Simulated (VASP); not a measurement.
# HfO2 with PBE + D3(BJ): from relaxation to properties, part 2 of 3

What structure does HfO2 take at this level, and what are its properties? The start is a cell from a database of measured crystal structures.

VASP 6.6.1; PBE with D3(BJ); plane waves and PAW (Hf_pv, O).

So far, gap on the k-mesh (eV): step 2 (full relaxation (PBE + D3(BJ))) 3.95; step 3 (second relaxation) 3.95. The relaxed cell has a = 5.049 Å (conventional setting).

## 4. Density, ELF and potential (PBE + D3(BJ))

A single point on the relaxed cell gives a clean self-consistent state, with density, ELF and potential written out.

Input file INCAR:

```
SYSTEM = HfO2
PREC = Accurate
ENCUT = 520
EDIFF = 1E-06
NELM = 100
ISMEAR = 0
SIGMA = 0.05
LREAL = .FALSE.
ALGO = Normal
GGA = PE
IVDW = 12
NBANDS = 17
LASPH = .TRUE.
LORBIT = 11
LWAVE = .FALSE.
LCHARG = .TRUE.
ISIF = 2
LELF = .TRUE.
LVHAR = .TRUE.
```

Input file POSCAR:

```
HfO2
1.0
    0.0000000000      2.5242698519      2.5242698519
    2.5242698519      0.0000000000      2.5242698519
    2.5242698519      2.5242698519      0.0000000000
Hf O
1 2
Direct
    0.0000000000      0.0000000000      0.0000000000
    0.2500000000      0.2500000000      0.2500000000
    0.7500000000      0.7500000000      0.7500000000
```

Input file KPOINTS:

```
Automatic mesh
0
Gamma
9 9 9
0 0 0
```

The projector-augmented-wave data sets are Hf_pv and O (PBE family, release 64).

Run with:

```
$ mpirun -np 2 vasp_std
```

The program printed:

```text
[banner, memory and clock lines left out]
running    2 mpi-ranks, on    1 nodes
 distrk:  each k-point on    2 cores,    1 groups
 distr:  one band on    1 cores,    2 groups

 POSCAR found type information on POSCAR HfO
 POSCAR found :  2 types and       3 ions
 LDA part: xc-table for (Slater+PW92), standard interpolation
|                                                                             |
|           W    W    AA    RRRRR   N    N  II  N    N   GGGG   !!!           |
|           W    W   A  A   R    R  NN   N  II  NN   N  G    G  !!!           |
|           W    W  A    A  R    R  N N  N  II  N N  N  G       !!!           |
|           W WW W  AAAAAA  RRRRR   N  N N  II  N  N N  G  GGG   !            |
|           WW  WW  A    A  R   R   N   NN  II  N   NN  G    G                |
|           W    W  A    A  R    R  N    N  II  N    N   GGGG   !!!           |
|                                                                             |
|     The number of bands has been changed from the values supplied in        |
|     The orbitals not found in the WAVECAR file will be initialized with     |
|     random numbers, which is usually adequate. For correlated               |
|     calculations, however, you should redo the groundstate calculation.     |
|     I found NBANDS = 17. Now, NBANDS = 18.                                  |
|                                                                             |

 POSCAR, INCAR and KPOINTS ok, starting setup
 FFT: planning ... GRIDC
 FFT: planning ... GRID_SOFT
 FFT: planning ... GRID
 WAVECAR not read
 entering main loop
       N       E                     dE             d eps       ncg     rms          rms(c)
DAV:   1     0.906184468261E+02    0.90618E+02   -0.12806E+04  1260   0.122E+03
DAV:   2    -0.318070489642E+02   -0.12243E+03   -0.11764E+03  1604   0.290E+02
DAV:   3    -0.359724223575E+02   -0.41654E+01   -0.41487E+01  1458   0.466E+01
DAV:   4    -0.359965273013E+02   -0.24105E-01   -0.24098E-01  1556   0.396E+00
DAV:   5    -0.359966734186E+02   -0.14612E-03   -0.14612E-03  1408   0.285E-01    0.492E+01
DAV:   6    -0.303644619042E+02    0.56322E+01   -0.19994E+01  1290   0.324E+01    0.424E+01
DAV:   7    -0.302769641303E+02    0.87498E-01   -0.65439E-01  1436   0.669E+00    0.294E+01
DAV:   8    -0.302625668284E+02    0.14397E-01   -0.26651E-01  1388   0.476E+00    0.950E+00
DAV:   9    -0.302421471776E+02    0.20420E-01   -0.63553E-02  1336   0.211E+00    0.263E+00
DAV:  10    -0.302423032005E+02   -0.15602E-03   -0.32096E-03  1400   0.436E-01    0.192E-01
DAV:  11    -0.302423491042E+02   -0.45904E-04   -0.16515E-04  1464   0.113E-01    0.209E-01
DAV:  12    -0.302423600390E+02   -0.10935E-04   -0.35144E-05  1382   0.399E-02    0.141E-02
DAV:  13    -0.302423609614E+02   -0.92238E-06   -0.14463E-06  1380   0.921E-03
   1 F= -.30970690E+02 E0= -.30970690E+02  d E =-.113618E-17
```

Elapsed: 15 s, on 2 MPI ranks of Intel Xeon Platinum 8488C (Sapphire Rapids), shared host; peak memory 0.29 GiB.

Parts of OUTCAR (step 4):

```text
The static configuration has the point symmetry O_h .

 Found     35 irreducible k-points:

   k-points           NKPTS =     35   k-points in BZ     NKDIM =     35   number of bands    NBANDS=     18

   NELECT =      22.0000    total number of electrons

 E-fermi :   4.6261

 k-point     1 :       0.0000    0.0000    0.0000
  band No.  band energies     occupation
    ...
      7      -1.0324      2.00000
      8      -1.0324      2.00000
      9       3.7756      2.00000
     10       3.7756      2.00000
     11       3.7756      2.00000
     12       8.3004      0.00000
     13       8.3004      0.00000
     14      10.3276      0.00000
     15      14.9726      0.00000
     16      14.9726      0.00000
    ...

 k-point     2 :       0.1111    0.0000    0.0000
  band No.  band energies     occupation
    ...
      7      -0.9105      2.00000
      8      -0.6918      2.00000
      9       3.4043      2.00000
     10       3.5410      2.00000
     11       3.5410      2.00000
     12       8.5431      0.00000
     13       8.5431      0.00000
     14      10.8272      0.00000
     15      14.3832      0.00000
     16      14.7510      0.00000
    ...

 Edisp (eV)   -0.72833

  Total      -0.02668    -0.02668    -0.02668    -0.00000     0.00000     0.00000
  in kB      -1.32872    -1.32872    -1.32872    -0.00000     0.00000     0.00000
  external pressure =       -1.33 kB  Pullay stress =        0.00 kB

  FREE ENERGIE OF THE ION-ELECTRON SYSTEM (eV)
  ---------------------------------------------------
  free  energy   TOTEN  =       -30.9706895462 eV

  energy  without entropy=      -30.9706895462  energy(sigma->0) =      -30.97068955

[... 9 parts as in an earlier step ...]

[... 5 further parts left out ...]
```

Numbers from this step:

```
SCF cycles   : 13
bands        : 18
Fermi energy : 4.626 eV
pressure     : -0.1329 GPa
```

Valence electrons inside each PAW sphere by angular momentum. Sphere charges, by row:

```tsv
atom	s (e)	p (e)	d (e)	tot (e)
Hf1	0.296	6.589	1.384	8.269
O2	1.562	3.562	0	5.124
O3	1.562	3.562	0	5.124
```

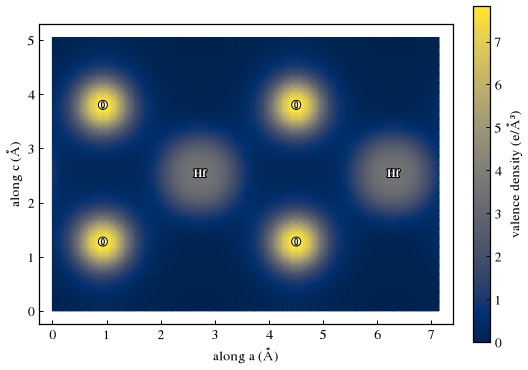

Valence density in the ac plane of a cell with a along [110], b along [-110] and c along [001] of the cube at fractional y = 0.000, with atoms of Hf and O within 0.2 Å of it. It is the smooth field of the valence electrons, not physical close to the nuclei. The map starts off the cell's origin, so that atoms lie inside it.

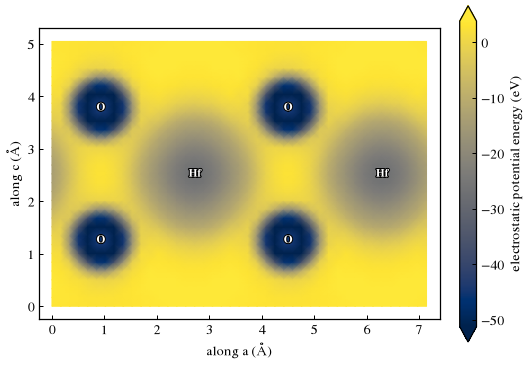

Electrostatic potential energy in the ac plane of a cell with a along [110], b along [-110] and c along [001] of the cube at fractional y = 0.000, with atoms of Hf and O within 0.2 Å of it. With pseudopotentials it is smooth inside the atoms' cores, unlike the true potential. The map starts off the cell's origin, so that atoms lie inside it.

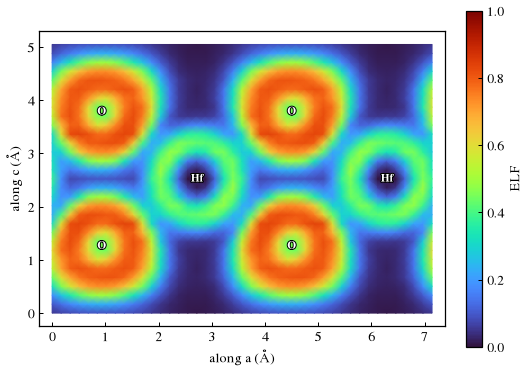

ELF in the ac plane of a cell with a along [110], b along [-110] and c along [001] of the cube at fractional y = 0.000, with atoms of Hf and O within 0.2 Å of it. It is the smooth field of the valence electrons, not physical close to the nuclei. The map starts off the cell's origin, so that atoms lie inside it.

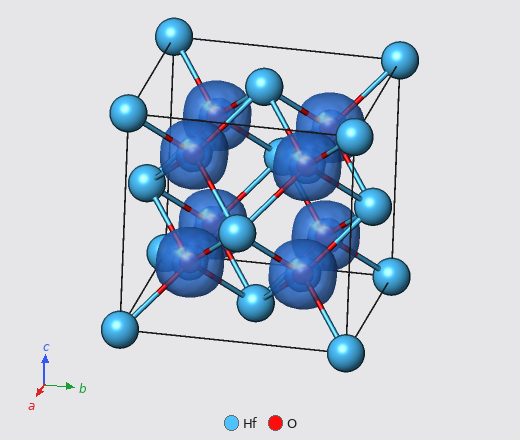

Surface of ELF = 0.75.

In this run the pressure is -0.13 GPa, small enough to go on.

## 5. Bands along the symmetry lines (PBE + D3(BJ))

Levels along the symmetry lines show where the bands peak and cross; KPOINTS_OPT computes them in the converged potential.

Input file INCAR:

```
SYSTEM = HfO2
PREC = Accurate
ENCUT = 520
EDIFF = 1E-06
NELM = 100
ISMEAR = 0
SIGMA = 0.05
LREAL = .FALSE.
ALGO = Normal
GGA = PE
IVDW = 12
NBANDS = 24
LASPH = .TRUE.
LORBIT = 11
LWAVE = .FALSE.
LCHARG = .FALSE.
KPAR = 2
```

POSCAR is that of step 4.

KPOINTS is that of step 4.

Input file KPOINTS_OPT:

```
Line mode
16
Line-mode
Reciprocal
  0.00000000   0.00000000   0.00000000 GAMMA
  0.50000000   0.00000000   0.50000000 X

  0.50000000   0.00000000   0.50000000 X
  0.50000000   0.25000000   0.75000000 W

  0.50000000   0.25000000   0.75000000 W
  0.37500000   0.37500000   0.75000000 K

  0.37500000   0.37500000   0.75000000 K
  0.00000000   0.00000000   0.00000000 GAMMA

  0.00000000   0.00000000   0.00000000 GAMMA
  0.50000000   0.50000000   0.50000000 L

  0.50000000   0.50000000   0.50000000 L
  0.62500000   0.25000000   0.62500000 U

  0.62500000   0.25000000   0.62500000 U
  0.50000000   0.25000000   0.75000000 W

  0.50000000   0.25000000   0.75000000 W
  0.50000000   0.50000000   0.50000000 L

  0.50000000   0.50000000   0.50000000 L
  0.37500000   0.37500000   0.75000000 K

  0.62500000   0.25000000   0.62500000 U
  0.50000000   0.00000000   0.50000000 X
```

Run with:

```
$ mpirun -np 2 vasp_std
```

The program printed:

```text
[... set-up lines as in an earlier step ...]
 entering main loop
       N       E                     dE             d eps       ncg     rms          rms(c)
DAV:   1     0.851879584415E+02    0.85188E+02   -0.11849E+04  1680   0.908E+02
DAV:   2    -0.324357851319E+02   -0.11762E+03   -0.11329E+03  2104   0.246E+02
DAV:   3    -0.359839053096E+02   -0.35481E+01   -0.35385E+01  2064   0.354E+01
DAV:   4    -0.359966161053E+02   -0.12711E-01   -0.12710E-01  1864   0.238E+00
DAV:   5    -0.359966745643E+02   -0.58459E-04   -0.58459E-04  2064   0.144E-01    0.492E+01
DAV:   6    -0.303656472561E+02    0.56310E+01   -0.14941E+01  1744   0.243E+01    0.419E+01
DAV:   7    -0.302775776725E+02    0.88070E-01   -0.59900E-01  1960   0.493E+00    0.295E+01
DAV:   8    -0.302671749341E+02    0.10403E-01   -0.24222E-01  1704   0.380E+00    0.112E+01
DAV:   9    -0.302420448558E+02    0.25130E-01   -0.55624E-02  1696   0.177E+00    0.314E+00
DAV:  10    -0.302422689684E+02   -0.22411E-03   -0.26177E-03  2032   0.316E-01    0.613E-01
DAV:  11    -0.302423629338E+02   -0.93965E-04   -0.24818E-04  1792   0.119E-01    0.385E-01
DAV:  12    -0.302423602252E+02    0.27086E-05   -0.17847E-05  1824   0.256E-02    0.891E-02
DAV:  13    -0.302423609591E+02   -0.73392E-06   -0.28484E-06  1792   0.935E-03
   1 F= -.30970690E+02 E0= -.30970690E+02  d E =-.267031E-14
 Start KPOINTS_OPT (optional k-point list driver)
k-point batch [1-35\160]
       N       E                     dE             ncg
DAV:   1    -0.231922516515E+04   -0.26168E+05     1680
DAV:   2    -0.633181862259E+04   -0.40126E+04     2120
DAV:   3    -0.646539766057E+04   -0.13358E+03     1952
DAV:   4    -0.646592569103E+04   -0.52803E+00     1976
DAV:   5    -0.646592829358E+04   -0.26026E-02     1984
DAV:   6    -0.646592831346E+04   -0.19883E-04     1928
DAV:   7    -0.646592831364E+04   -0.17228E-06     1472
[...]
k-point batch [141-160\160]
       N       E                     dE             ncg
DAV:   1     0.108561096050E+05   -0.19341E+05      960
DAV:   2     0.856596649167E+04   -0.22901E+04     1176
DAV:   3     0.848812406891E+04   -0.77842E+02     1144
DAV:   4     0.848782886387E+04   -0.29521E+00     1040
DAV:   5     0.848782744852E+04   -0.14154E-02     1176
DAV:   6     0.848782743774E+04   -0.10779E-04     1040
DAV:   7     0.848782743764E+04   -0.94133E-07      856
```

Run time: 55 s. Hardware: 2 MPI ranks; peak memory 0.37 GiB.

OUTCAR, selected parts (step 5):

```text
   k-points           NKPTS =     35   k-points in BZ     NKDIM =     35   number of bands    NBANDS=     24

   NELECT =      22.0000    total number of electrons

 E-fermi :   4.5905

 k-point     1 :       0.0000    0.0000    0.0000
  band No.  band energies     occupation
    ...
      7      -1.0324      2.00000
      8      -1.0324      2.00000
      9       3.7756      2.00000
     10       3.7756      2.00000
     11       3.7756      2.00000
     12       8.3004      0.00000
     13       8.3004      0.00000
     14      10.3275      0.00000
     15      14.9726      0.00000
     16      14.9726      0.00000
    ...

 Edisp (eV)   -0.72833

  Total      -0.02799    -0.02799    -0.02799     0.00000    -0.00000     0.00000
  in kB      -1.39419    -1.39419    -1.39419     0.00000    -0.00000     0.00000
  external pressure =       -1.39 kB  Pullay stress =        0.00 kB

 POSITION                                       TOTAL-FORCE (eV/Angst)
 -----------------------------------------------------------------------------------
      0.00000      0.00000      0.00000         0.000000     -0.000000      0.000000
      1.26213      1.26213      1.26213         0.000000      0.000000     -0.000000
      3.78640      3.78640      3.78640        -0.000000     -0.000000      0.000000
 -----------------------------------------------------------------------------------
    total drift:                                0.000000      0.000000      0.000000

  FREE ENERGIE OF THE ION-ELECTRON SYSTEM (eV)
  ---------------------------------------------------
  free  energy   TOTEN  =       -30.9706895439 eV

  energy  without entropy=      -30.9706895439  energy(sigma->0) =      -30.97068954

[... 9 parts as in an earlier step ...]

[... 7 further parts left out ...]
```

Spin-orbit coupling is off here; with elements this heavy it splits and shifts levels by tenths of an eV or more.

Numbers from this step:

```yaml
bands: 24
fermi_energy: 4.590 eV
pressure: -0.1394 GPa
least_gap_on_mesh_and_path: 3.836 eV
least_direct_gap_on_mesh_and_path: 3.836 eV
valence_top_at_k: 0.5, 0, 0.5
conduction_bottom_at_k: 0.5, 0, 0.5
least_direct_gap_at_k: 0.5, 0, 0.5
```

The electronic bands at the labelled points (eV, zero at the valence-band top; v1 is the highest filled band, c1 the lowest empty one):

```tsv
point	v4	v3	v2	v1	c1	c2	c3	c4
Γ	-5.42	-0.61	-0.61	-0.61	3.91	3.91	5.94	10.58
X	-3.49	-1.55	-1.55	0.00	3.84	5.57	6.75	8.28
W	-2.58	-2.58	-1.41	-0.21	4.88	5.22	7.19	7.19
K	-3.38	-2.27	-1.32	-0.34	4.37	5.50	7.04	7.66
Γ	-5.42	-0.61	-0.61	-0.61	3.91	3.91	5.94	10.58
L	-3.06	-2.76	-1.85	-1.85	4.66	4.66	7.11	9.11
U	-3.38	-2.27	-1.32	-0.34	4.37	5.50	7.04	7.66
W	-2.58	-2.58	-1.41	-0.21	4.88	5.22	7.19	7.19
L	-3.06	-2.76	-1.85	-1.85	4.66	4.66	7.11	9.11
K	-3.38	-2.27	-1.32	-0.34	4.37	5.50	7.04	7.66
jump to U	-3.38	-2.27	-1.32	-0.34	4.37	5.50	7.04	7.66
X	-3.49	-1.55	-1.55	0.00	3.84	5.57	6.75	8.28
```

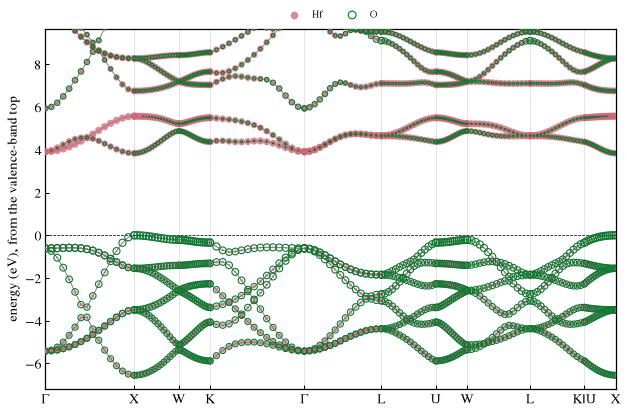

Electronic bands along the path; dots are coloured as in the legend, and their area grows with the weight.

The path lowers the gap by 0.11 eV against the mesh alone, so a band edge lies off the mesh.

## 6. Density of states (PBE + D3(BJ))

A density of states needs more k-points than a total energy; ISMEAR = -5 takes tetrahedra, and LORBIT projects the states on the PAW spheres. The mesh is finer than in the run before.

INCAR: that of step 5 with these lines changed.

```diff
@@ -5,3 +5,3 @@
 NELM = 100
-ISMEAR = 0
+ISMEAR = -5
 SIGMA = 0.05
@@ -17 +17,2 @@
 KPAR = 2
+NEDOS = 2001
```

POSCAR is that of step 5.

Input file KPOINTS:

```
Automatic mesh
0
Gamma
13 13 13
0 0 0
```

Run with:

```
$ mpirun -np 2 vasp_std
```

The program printed:

```text
[... set-up lines as in an earlier step ...]
 entering main loop
       N       E                     dE             d eps       ncg     rms          rms(c)
DAV:   1     0.893495773375E+02    0.89350E+02   -0.11889E+04  4032   0.911E+02
DAV:   2    -0.322707284599E+02   -0.12162E+03   -0.11692E+03  4984   0.250E+02
DAV:   3    -0.359829970780E+02   -0.37123E+01   -0.37018E+01  4912   0.361E+01
DAV:   4    -0.359966259628E+02   -0.13629E-01   -0.13629E-01  4496   0.245E+00
DAV:   5    -0.359966882177E+02   -0.62255E-04   -0.62255E-04  4880   0.148E-01    0.492E+01
DAV:   6    -0.303662698989E+02    0.56304E+01   -0.14929E+01  4152   0.243E+01    0.420E+01
DAV:   7    -0.302776826627E+02    0.88587E-01   -0.59389E-01  4664   0.492E+00    0.295E+01
DAV:   8    -0.302669185405E+02    0.10764E-01   -0.24097E-01  4120   0.380E+00    0.111E+01
DAV:   9    -0.302420497517E+02    0.24869E-01   -0.54905E-02  4128   0.176E+00    0.315E+00
DAV:  10    -0.302422869341E+02   -0.23718E-03   -0.26276E-03  4936   0.315E-01    0.603E-01
DAV:  11    -0.302423792658E+02   -0.92332E-04   -0.24438E-04  4296   0.118E-01    0.384E-01
DAV:  12    -0.302423767444E+02    0.25215E-05   -0.18195E-05  4448   0.258E-02    0.855E-02
DAV:  13    -0.302423775035E+02   -0.75915E-06   -0.26929E-06  4216   0.905E-03
   1 F= -.30970706E+02 E0= -.30970706E+02  d E =0.000000E+00
```

Run time: 37 s. Hardware: 2 MPI ranks; peak memory 0.4 GiB; 73 s of CPU time.

OUTCAR, selected parts (step 6):

```text
   k-points           NKPTS =     84   k-points in BZ     NKDIM =     84   number of bands    NBANDS=     24

   NELECT =      22.0000    total number of electrons

 E-fermi :   4.3687

 k-point     2 :       0.0769    0.0000    0.0000
  band No.  band energies     occupation
    ...
      7      -0.9730      2.00000
      8      -0.8649      2.00000
      9       3.5879      2.00000
     10       3.6564      2.00000
     11       3.6564      2.00000
     12       8.4252      0.00000
     13       8.4252      0.00000
     14      10.5837      0.00000
     15      14.6647      0.00000
     16      14.8602      0.00000
    ...

 Edisp (eV)   -0.72833

  Total      -0.02795    -0.02795    -0.02795     0.00000     0.00000    -0.00000
  in kB      -1.39220    -1.39220    -1.39220     0.00000     0.00000    -0.00000
  external pressure =       -1.39 kB  Pullay stress =        0.00 kB

 POSITION                                       TOTAL-FORCE (eV/Angst)
 -----------------------------------------------------------------------------------
      0.00000      0.00000      0.00000        -0.000000     -0.000000     -0.000000
      1.26213      1.26213      1.26213         0.000000      0.000000     -0.000000
      3.78640      3.78640      3.78640        -0.000000     -0.000000      0.000000
 -----------------------------------------------------------------------------------
    total drift:                                0.000000      0.000000      0.000000

  FREE ENERGIE OF THE ION-ELECTRON SYSTEM (eV)
  ---------------------------------------------------
  free  energy   TOTEN  =       -30.9707060883 eV

  energy  without entropy=      -30.9707060883  energy(sigma->0) =      -30.97070609

[... 8 parts as in an earlier step ...]

[... 8 further parts left out ...]
```

This step gave:

| Property | Result |
| --- | --- |
| irreducible k-points | 84 |
| Fermi energy | 4.369 eV |
| pressure | -0.1392 GPa |
| valence top at k | -0.4615, 0.4615, 0 |
| conduction bottom at k | 0.4615, 0.4615, 0 |
| least direct gap at k | -0.4615, 0.4615, 0 |
| gap on the k-mesh | 3.889 eV |
| least direct gap on the k-mesh | 3.951 eV |

The density of states has structure finer than the step of the table below, so its rows give means over 2 eV, whole bins alone (the curve runs from -12.0 to 11.8 eV). Peaks (eV: height): total -4.9: 3.96, -1.3: 5.59, 4.6: 6.89, 7.2: 5.51; O p -4.9: 1.91, -4.3: 1.99, -1.3: 3.81, -0.8: 2.35; Hf d 4.6: 4.68, 5.2: 2.38, 7.2: 3.65, 8.5: 1.81; Hf p -4.9: 0.22, -4.3: 0.171, -1.3: 0.304, 7.2: 0.187; Hf s -5.4: 0.0666, -4.3: 0.136, -3.6: 0.124, 4.6: 0.0879.

States under -12.0 eV and over 11.8 eV are left out. Density of states against energy, zero at the valence-band top; means over each step; values in states/eV/cell:

```tsv
energy (eV)	total	O p	Hf d	Hf p	Hf s	O s
-8	0	0	0	0	0	0
-6	0.576	0.264	0.0788	0.0212	0.0327	0.00216
-4	2.41	1.27	0.324	0.127	0.0701	0.0161
-2	2.24	1.45	0.189	0.127	0.0161	0.0177
0	0.769	0.567	0.0322	0.0273	8.1e-4	0.00258
2	0	0	0	0	0	0
4	1.36	0.134	0.921	0.0197	0.0186	0.00258
6	0.723	0.0399	0.546	0.00974	0.00749	0.0107
8	2.21	0.256	1.43	0.0688	0.0113	0.111
10	1.26	0.304	0.647	0.0365	0.0268	0.0181
```

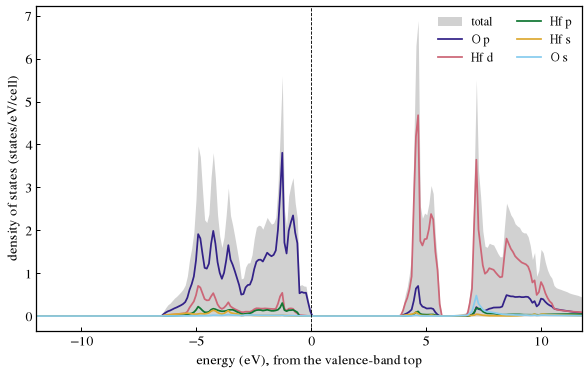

Density of states, plotted against energy.

The gap on this mesh is 3.89 eV, over the 3.84 eV of the band run, since this mesh misses a band edge. In the top eV of the valence band the largest shares in the PAW spheres are O p 74 %; in the lowest eV of the conduction band, Hf d 67 % and O p 10 %. The rest lies in smaller channels or between the spheres.

(Continued in part 3 of 3.)

[Lines on the potential files, build, host, timing and source positions are cut from VASP's logs without a mark.]

[Logs are printed without paths, hosts, clocks, repeated set-up lines and the standing remarks that a program may print on its own settings, such as how far it seeks lower states.]

[Hosts, paths, dates, database ids (printed as entryN), source tags and the programs' standing remarks are cut or masked in the printed files.]

[A measured line is paired with the nearest computed mode of its activity, which favours agreement.]

[In band tables of VASP the shares of atoms and orbitals are scaled to a sum of 1 inside the atoms' spheres.]
